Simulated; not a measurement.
**GeHO (doublet): trial inputs and their diagnosis at distance Ge1–O2 = 1.825 Å**

2 inputs are run for GeHO (doublet) as typed; the log has to tell whether the result can be used and what must change.

Method: the settings change from run to run; program: unnamed code, Gaussian basis.

### Step 1. The system

The geometry derives from a PBE0/def2-TZVP stationary point (not a proven minimum). One bond is set to the value named and the two fragments are kept rigid. No spin-orbit coupling is included. The filled d shell of Ge counts as core when cores are frozen.

3 atoms, charge 0, spin multiplicity 2.

Atoms are counted from 1 here; the program's logs count them from 0.

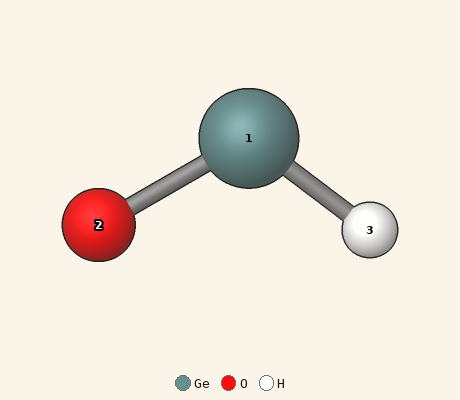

The structure; germanium teal, oxygen red, hydrogen white; atoms are numbered from 1 in the order of the file.

### Step 2. Try 1

in.yaml

```yaml
crystal:
  periodic: [false, false, false]
  atoms:
    - {symbol: Ge, position_ang: [0.000000, -0.043101, 0.316229]}
    - {symbol: O, position_ang: [0.000000, 0.109180, -1.502407]}
    - {symbol: H, position_ang: [0.000000, 1.373129, 1.058314]}
basis:
  gaussian: {orbitals: cc-pVDZ}
magnetization: {spin_polarized: false, initial_magnetization: 1}
hamiltonian: {xc: pbe0}
correlation: {method: sc_nevpt2, electrons: valence, active_space: {window: {electrons: 3, orbitals: 3}}}
```

The run is started by

```
$ dft run in.yaml --threads 1 --pin off --events-out ev --progress --plain --max-ram 2393MiB
```

Standard output:

```text
Error: invalid value for `correlation.active_space`: it starts from restricted Hartree–Fock orbitals; set hamiltonian.xc: hf without magnetization.spin_polarized
```

It took 0.03 s on 1 thread of Arm Neoverse V2, shared host.

What is wrong: The run was refused. An active space is asked on a functional's orbitals. To mend it, start from Hartree-Fock.

### Step 3. Try 2

in.yaml

```yaml
crystal:
  periodic: [false, false, false]
  atoms:
    - {symbol: Ge, position_ang: [0.000000, -0.022809, 0.167348]}
    - {symbol: O, position_ang: [0.000000, 0.057778, -0.795074]}
    - {symbol: H, position_ang: [0.000000, 0.726660, 0.560060]}
basis:
  gaussian: {orbitals: cc-pVDZ}
magnetization: {spin_polarized: true, initial_magnetization: 1}
hamiltonian: {xc: {name: PBE0}}
correlation: {method: ccsd, electrons: all}
```

Launched as before.

Standard output (excerpt; [...] marks lines left out):

```text
Functional definition: PBE0
  name "PBE0"
  cite "Adamo & Barone, J. Chem. Phys. 110, 6158 (1999) doi:10.1063/1.478522"
  cite "Perdew, Burke & Ernzerhof, Phys. Rev. Lett. 77, 3865 (1996) doi:10.1103/PhysRevLett.77.3865"
  parent pbe
[...]
504 factors; integrals over basis functions are off by at most 5.0e-4 eV
[...]
mean field -58505.52951807 eV, -2150.0385533167 hartree, gradient 8.2e-6 eV, S^2 0.752011; 0 other end points of the search recorded, 0 dependent functions left out
reference -58458.44484495 eV, -2148.3082234947 hartree; 21, 20 occupied and 25, 26 virtual orbitals, 504 factors
second order -8.83900426 eV of doubles, -0.30784647 eV of singles
cycle   1  -8.56556946 eV  change    5.7e-1 eV  update   9.2e-2
[...]
cycle  10  -8.91370824 eV  change    2.0e-5 eV  update   2.6e-5
Total energy: -58467.35855318 eV, -2148.6357962305 hartree
```

It took 3.3 s on 1 thread of Arm Neoverse V2, shared host.

Diagnosis: The run converged, which proves nothing about the input. The coordinates are scaled by the bohr-ångström factor. The shortest distance is 0.85 Å, against 1.60 Å in the geometry of step 1. Its energy belongs to another geometry. To mend it, restore the coordinates in ångström.

### Step 4. Summary

```csv
try,level,ended,cause,time
1,"NEVPT2(3,3)/cc-pVDZ",refused,an active space is asked on a functional's orbitals,0.03 s
2,CCSD/cc-pVDZ,converged,the coordinates are scaled by the bohr-ångström factor,3.3 s
```

1 refused, 1 converged. The input that converges on a wrong geometry or spin is the dangerous one: no error points at it, so geometry and ⟨S²⟩ have to be checked.
